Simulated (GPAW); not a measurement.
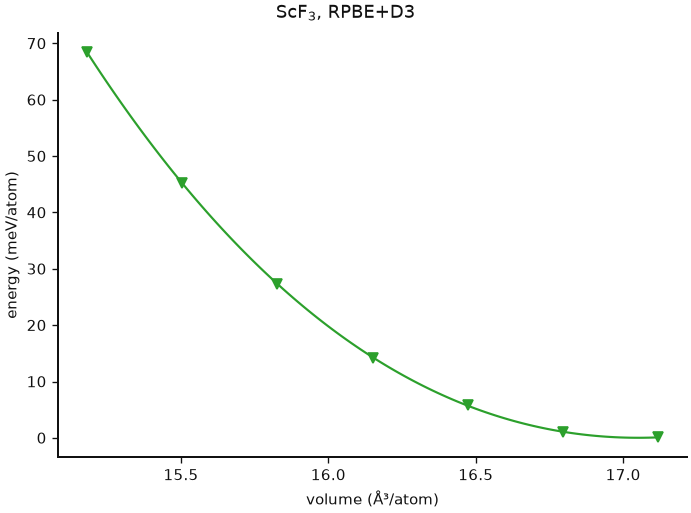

Plotted: energy against volume for ScF₃, space group Pm-3m (No. 221).

Cell as given: a = 4.012 Å, b = 4.012 Å, c = 4.012 Å, α = 90.00°, β = 90.00°, γ = 90.00°; 4 atoms.

Method: PAW DFT in plane waves, on a grid or in atomic orbitals, no spin polarisation; energies at scaled volumes of the given cell, shape and fractions fixed, counted from the fit's minimum, third-order Birch-Murnaghan fit (GPAW 26.7.0). Level: RPBE with D3.

| setting | value |
| --- | --- |
| k mesh | 6×6×6 |
| occupations | Fermi–Dirac |
| smearing width | 0.05 eV |
| potentials | GPAW PAW data sets (gpaw data 1.2.1) |
| wave cutoff | 800 eV |
| program settings | basis pw |

Question: What equilibrium volume and bulk modulus follow from the curve?

Answer: A third-order Birch–Murnaghan fit gives V0 = 17.05 Å³/atom, B0 = 87.7 GPa and B′ = 4.1.

Limits of the calculation: the fit and the printed pressures don't fully agree, or the minimum lies near the end of the range.

Time and hardware: the RPBE+D3 equation of state behind this (4 atoms in its input) took 1.9 min on one thread of AMD EPYC 9R45 (Zen 5). The host was shared with other jobs, which can slow a run.
